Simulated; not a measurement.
**Single-point calculation of SiO₂**

System: SiO₂ (I-42d, 6 atoms in the cell).
Method: DFT, PBE, plane waves, PAW, no spin polarisation.

The structure derives from an entry of the Crystallography Open Database. The geometry comes from this level: r2SCAN (a point of a series of volumes). It belongs to a series of runs on one base structure; here: volume -8%. Figures and captions count atoms from 1; the log counts them from 0 in places.

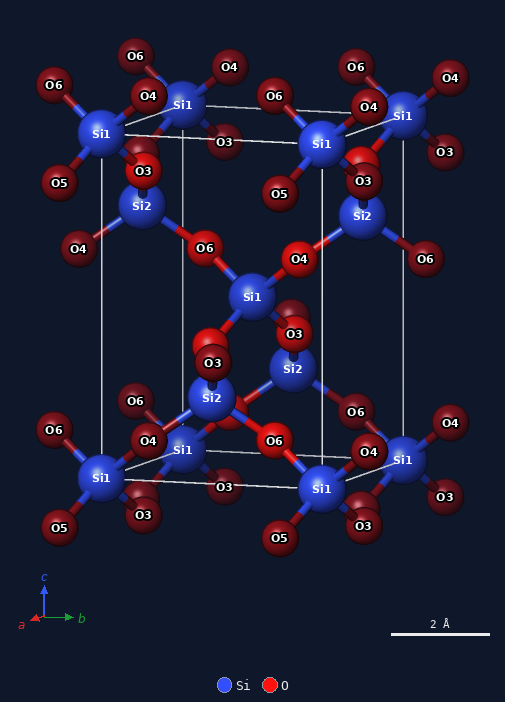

The input geometry (ball-and-stick view of the cell 2 times as large as that of the calculation, set on its symmetry axes, seen slightly off an axis; neighbours outside the cell are drawn fainter; atoms are numbered from 1 in the order of the input).

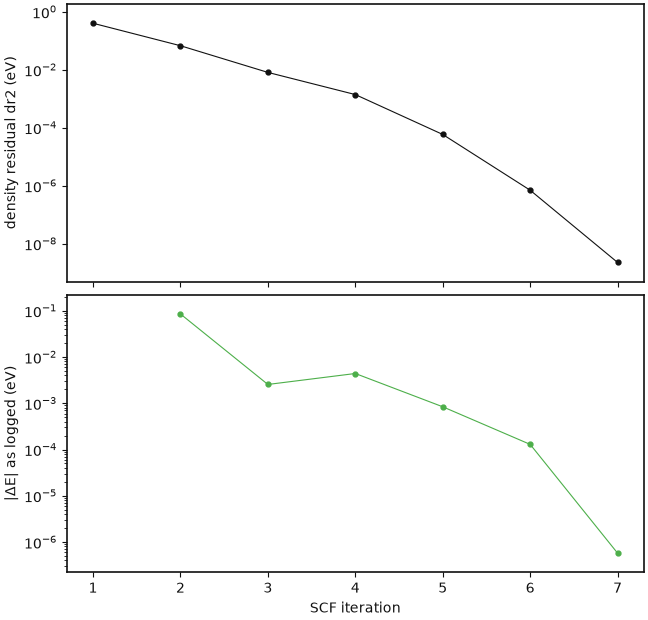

Convergence of the self-consistent field: density residual dr2 and size of the energy change against the SCF iteration. The residual falls at every step.

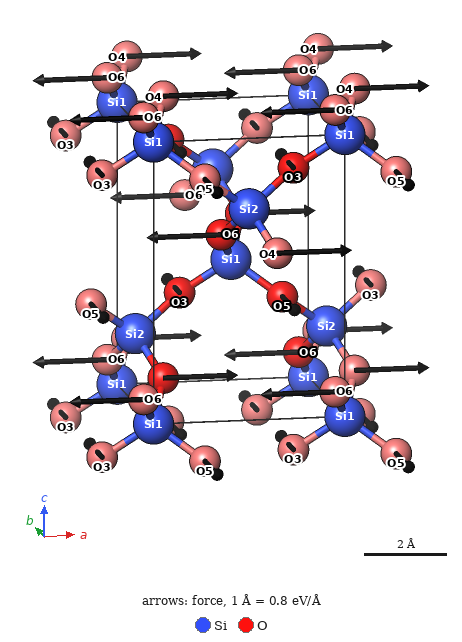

Forces on the atoms as black arrows (ball-and-stick view of the cell 2 times as large as that of the calculation, set on its symmetry axes, seen slightly off an axis; neighbours outside the cell are drawn fainter; atoms are numbered from 1 in the order of the input). The largest act on all 4 O atoms (1.51 eV/Å). The geometry is not a stationary point of this energy.

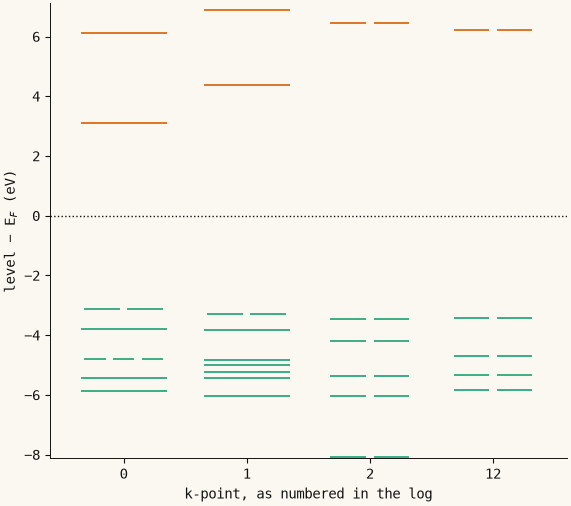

Kohn–Sham levels near the Fermi level (dotted) at the few k-points that the log prints; levels within 0.02 eV of each other stand side by side. Among these points the highest filled and lowest empty levels are 6.24 eV apart, which is the gap on the mesh.

The input and output of the run follow.

## Input file
```yaml
crystal:
  lattice:
    - [-2.4042035737, 2.4042035737, 3.5575779158]
    - [2.4042035737, -2.4042035737, 3.5575779158]
    - [2.4042035737, 2.4042035737, -3.5575779158]
  atoms:
    - { symbol: Si, position: [0.0, 0.0, 0.0] }
    - { symbol: Si, position: [0.75, 0.25, 0.5] }
    - { symbol: O, position: [0.9733622718, 0.625, 0.8483622718] }
    - { symbol: O, position: [0.375, 0.2233622718, 0.3483622718] }
    - { symbol: O, position: [0.7766377282, 0.125, 0.1516377282] }
    - { symbol: O, position: [0.875, 0.0266377282, 0.6516377282] }
kpoints:
  mp_grid: { grid: [4, 4, 4] }
hamiltonian:
  xc: pbe
scf:
  occupations: { method: fermi_dirac, width: 0.02 }
  n_extra_bands: 5
output:
  forces: true
  stress: true
  eigenvalues: true
basis:
  ecutwfc: 260
```

Launched with:
```bash
dft run input.yaml --threads 2 --pin off --max-ram 3686MiB --backend cpu --events-out ev --progress --plain --runs-dir out
```

## Output
```
Warning: basis.ecutwfc = 260 eV is below the records' recommended 420 eV, and the density's cutoff is lower with it unless basis.ecutrho_ratio is high enough to keep the records' density cutoff: compare with a run at a higher cutoff
scf.n_extra_bands = 5 over 16 filled bands (N_el = 32.0): the run solves 21 bands
Engine: dft, x86_64-unknown-linux-gnu
Pseudopotentials: kind: paw
Pseudopotential: Si, paw, valence charge 4, recommended cutoff 420 eV (normal), Si.paw
Pseudopotential: O, paw, valence charge 6, recommended cutoff 420 eV (normal), O.paw
Functional definition: PBE
  parameter kappa = 0.804
  parameter beta = 0.06672455060314922
  exchange = pbe_x(kappa = kappa, mu = beta*pi^2/3)
  correlation = pbe_c(beta = beta)
Crystal: 6 atoms, lattice volume = 82.254 Å³
Basis set: ecut = 260 eV, 781 PW (Γ), exchange–correlation on 54×54×54 points (8 copies of the dense FFT grid, shifted against one another)
Bands: 21, of which v1, the nominal top of the filled ones, is band 16 counted from 1 (15 counted from 0)
Symmetry: 8 space group operations
Space group: I-42d (ITA 122), of the structure as read, at distance tolerance 4.3e-5 Å
k-points: 13 of 64 (time reversal used)
Non-local potential: Si, projectors of the file, l = 0: 2, l = 1: 2, l = 2: 2
Non-local potential: O, projectors of the file, l = 0: 2, l = 1: 2, l = 2: 1
PAW form: soft (Blöchl's): semilocal exchange-correlation on the pseudo side does not see the compensation charge
PAW one-centre angular grid: Si, 110 points (default); XC on 64 Gauss nodes
PAW one-centre angular grid: O, 110 points (default); XC on 64 Gauss nodes
Initial density: superposition of atomic densities (neutral atoms: chi_scale 0, normalization atom), corrected by the library's trained network
Initial wavefunctions: pseudopotential atomic-orbital guess
Functional: x = pbe(κ = 0.804, μ = 0.2195149727645171), c = pbe(β = 0.06672455060314922)
SCF iter   1: F=—  HF=-3541.839148 eV  |F-HF|=—  |Δ(HF+E_count)|=         —  Δρ=4.17e-2  dr2=4.00e-1  ethr=1.77e-3  ⟨swp⟩=6.8  Hψ=1622  notcnv=0
preconditioner: auto → none  [insulator: Δε(μ)=6.083 eV  Ē_g=17.031 eV  σ=0.020 eV  W_gap=1.00  n_scr=14 (ndim 8)  ℏωp=23.2 eV  f_vac=0.229  D(μ)=0.00/eV (n_scr^D=0)  ε∞_Penn≈2.8]
SCF iter   2: F=—  HF=-3541.753828 eV  |F-HF|=—  |Δ(HF+E_count)|=   8.53e-2  Δρ=1.49e-2  dr2=6.72e-2  ethr=1.25e-3  ⟨swp⟩=2.1  Hψ=615  notcnv=0  defer=13
SCF iter   3: F=—  HF=-3541.756381 eV  |F-HF|=—  |Δ(HF+E_count)|=   2.55e-3  Δρ=7.72e-3  dr2=8.08e-3  ethr=2.10e-4  ⟨swp⟩=2.0  Hψ=468  notcnv=0  defer=13
SCF iter   4: F=—  HF=-3541.760785 eV  |F-HF|=—  |Δ(HF+E_count)|=   4.40e-3  Δρ=3.18e-3  dr2=1.39e-3  ethr=2.53e-5  ⟨swp⟩=3.0  Hψ=472  notcnv=0  defer=13
SCF iter   5: F=—  HF=-3541.761624 eV  |F-HF|=—  |Δ(HF+E_count)|=   8.39e-4  Δρ=6.64e-4  dr2=5.85e-5  ethr=4.36e-6  ⟨swp⟩=2.9  Hψ=491  notcnv=0  defer=13
SCF iter   6: F=—  HF=-3541.761495 eV  |F-HF|=—  |Δ(HF+E_count)|=   1.29e-4  Δρ=7.25e-5  dr2=6.98e-7  ethr=1.83e-7  ⟨swp⟩=3.0  Hψ=504  notcnv=0  defer=13
SCF iter   7: F=-3541.761496 eV  HF=-3541.761496 eV  |F-HF|=1.33e-9  |Δ(HF+E_count)|=   5.73e-7  Δρ=4.08e-6  dr2=2.25e-9  ethr=3.13e-10  ⟨swp⟩=10.1  Hψ=1287  notcnv=0
SCF 1 converged in 7 iterations: F = -3541.761496 eV  dr2 = 2.25e-9
  greatest PAW one-centre occupation: 0.881 electrons in one spin orbital (limit 2), on the O atom at site 5 (counted from 0), in its partial waves of l = 0
SCF converged after 7 iterations
Free energy (F): -3541.761496 eV
Harris-Foulkes:  -3541.761496 eV  (|F-HF|=1.33e-9)
Internal energy: -3541.761496 eV  (E = F + TS)
E sigma→0 (E₀):  -3541.761496 eV
Fermi energy:    4.578524 eV
--- Per-component energies (eV) ---
  E_band       = -174.302281
  E_kinetic    = 842.388904
  E_local      = -2295.423531  (includes V_loc(G=0)·N_el)
  E_nonlocal   = 220.993956
  E_hartree    = 846.494858
  E_xc         = -419.469900
  E_vxc        = -488.216112  (∫ρ·V_xc dr)
  E_paw        = -1656.545023  (= ΣΔE_a)
  E_vpaw       = -147.094212  (= ΣTr[D̂ρ^β])
  E_aug_tail   = 0.058491  (compensation charges beyond the density's cutoff)
  E_ewald      = -1080.259250
  E_smearing   = -0.000000  (= −TS)
  E_closure    = 0.000000  (closes the sum)
  Σ components = -3541.761496   (vs F -3541.761496, Δ=0.00e0)
--- Forces (eV/Å), atoms counted from 1 ---
  atom   1  Si     0.00000000    -0.00000000     0.00000000
  atom   2  Si     0.00000000     0.00000000     0.00000000
  atom   3  O     -0.00000000     1.50945800    -0.00000000
  atom   4  O      1.50945800     0.00000000     0.00000000
  atom   5  O     -0.00000000    -1.50945800    -0.00000000
  atom   6  O     -1.50945800     0.00000000     0.00000000
  max |Σ_I F_I| component: 2.22e-16 eV/Å
--- Stress (GPa, compression-positive) ---
       23.005569       0.000000       0.000000
        0.000000      23.005569       0.000000
        0.000000      -0.000000      22.859493
  P = ⅓ Tr σ = 22.9569 GPa (229.569 kbar)
--- Band table (eV; the first three rows and the last of 13) ---
  k-point 0: bands = ["-18.3772", "-16.1060", "-16.1060", "-16.0404", "-7.9161", "-4.2494", "-4.2494", "-3.9602", "-1.2910", "-0.8694", "-0.2211", "-0.2064", "-0.2064", "0.7786", "1.4527", "1.4527", "7.6900", "10.6960", "12.8973", "12.8973", "13.4561"]
  k-point 1: bands = ["-18.1057", "-16.5277", "-16.1219", "-16.0753", "-7.3002", "-4.7204", "-3.9405", "-3.6918", "-1.4653", "-0.8720", "-0.6500", "-0.4288", "-0.2652", "0.7638", "1.2871", "1.2910", "8.9429", "11.4568", "12.1508", "12.2110", "13.3874"]
  k-point 2: bands = ["-17.3834", "-17.3834", "-16.1253", "-16.1253", "-5.9242", "-5.9242", "-3.4862", "-3.4862", "-1.4602", "-1.4602", "-0.7954", "-0.7954", "0.3691", "0.3691", "1.1125", "1.1125", "11.0368", "11.0368", "12.4481", "12.4481", "13.3597"]
  k-point 12: bands = ["-17.3714", "-17.3714", "-16.1460", "-16.1460", "-5.6852", "-5.6852", "-3.5539", "-3.5539", "-1.2528", "-1.2528", "-0.7405", "-0.7405", "-0.1305", "-0.1305", "1.1448", "1.1448", "10.7986", "10.7986", "12.2850", "12.2850", "14.1865"]
```

## Summary

```json
{"quantity": "outcome", "value": "converged"}
{"quantity": "space group (tolerance 0.01 Å)", "value": "I-42d (122)"}
{"quantity": "electrons treated", "value": "32"}
{"quantity": "free energy", "value": "−3541.7615 eV"}
{"quantity": "Fermi energy", "value": "4.579 eV"}
{"quantity": "gap on the k-point mesh", "value": "6.24 eV"}
{"quantity": "pressure", "value": "22.96 GPa"}
{"quantity": "largest force (length of the vector)", "value": "1.509 eV/Å"}
{"quantity": "hardware", "value": "2 threads of AMD EPYC (Zen 5), 32 GiB of memory available, shared host"}
{"quantity": "peak memory", "value": "0.31 GiB"}
```

Warnings of the run: the cutoff is below the recommended one.

Cost: the PBE single point behind this (6 atoms in its input) took 0.31 s on 2 threads of AMD EPYC 9R45 (Zen 5). The machine was shared, so the time is rough. The program was a development build.
